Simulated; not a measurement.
# Band structure of TiO₂

A single layer of TiO₂ with a hexagonal cell, 1.9 Å from its lowest to its highest nuclei, a = 2.989 Å in the plane. The plot shows bands taken from a PBE calculation by the program (a plane-wave cutoff of 420 eV and 10 × 10 × 1 k-points). Zero is the top of the valence band.

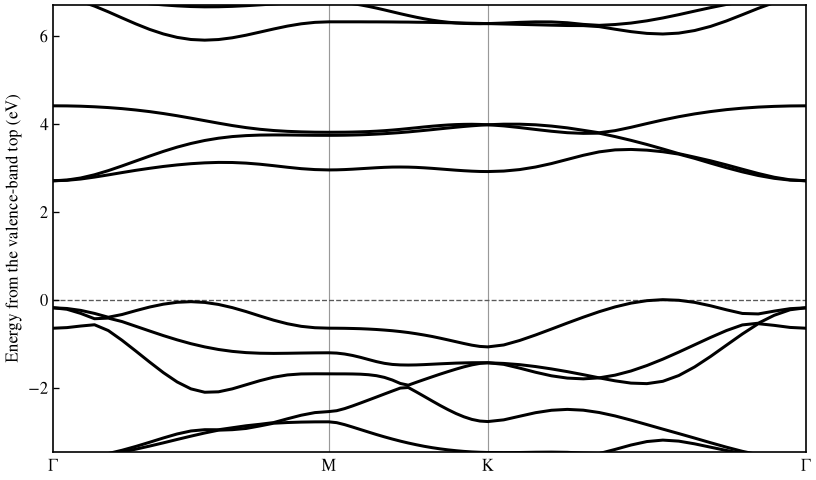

On the lines shown, the highest filled state is between Γ and K (about 45 % of the way from Γ), the lowest empty one at Γ. The gap between them is 2.71 eV and indirect; the smallest vertical gap is 2.89 eV, at Γ. Gaps from PBE tend to fall short of measured ones, often by a third or more.

```
point  highest filled (eV)  lowest empty (eV)  difference (eV)
    Γ                −0.19               2.71             2.89
    M                −0.65               2.95             3.60
    K                −1.07               2.92             3.99
```

Run time: 3 s on 4 threads of Intel Xeon 6975P-C (Granite Rapids), shared host (SCF and bands, PBE, TiO2, 3 atoms, k-mesh 10×10×1, cutoff 420 eV).
